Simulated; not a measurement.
# Infrared spectrum of Rb₂Te from first principles

Rb₂Te in the cubic space group Fm3̄m, a = 8.264 Å. Zone-centre modes computed with LDA by linear response, at the computed lattice constants. Each line is drawn with a width of 4 cm⁻¹, chosen for the plot; the lines are those of transverse modes, and the longitudinal ones of polar modes lie higher.

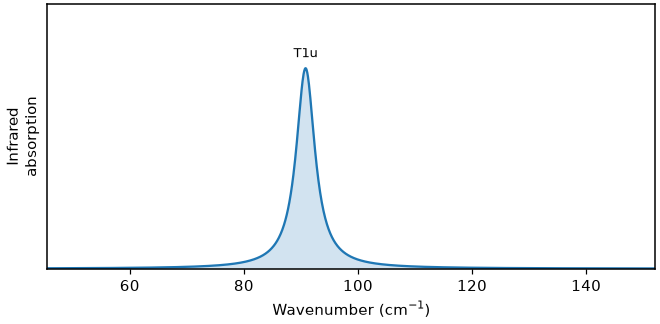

The primitive cell has three atoms, so there are 6 optical modes at the zone centre; they fall on two frequencies. Only the T1u mode at 90.8 cm⁻¹ shows in the infrared spectrum. The vibrations raise the dielectric constant from 3.63 (electrons alone) to 5.68. By the Lyddane–Sachs–Teller relation the longitudinal partner of the single infrared mode then lies at 114 cm⁻¹.

| frequency (cm⁻¹) | modes | symmetry | infrared (strongest = 100) |
| --- | --- | --- | --- |
| 75.9 | 3 | T2g | 0 |
| 90.8 | 3 | T1u | 100 |

The structure is taken as given: this run doesn't tell whether it is the form that the compound takes at room conditions.

Cost of the run (DFPT phonons, LDA, Rb2Te, 3 atoms, k-mesh 6×6×6, cutoff 420 eV): 6.8 s of wall time on 1 × NVIDIA GB200 (shared by up to 2 runs) with 16 threads of Arm Neoverse V2, shared host.
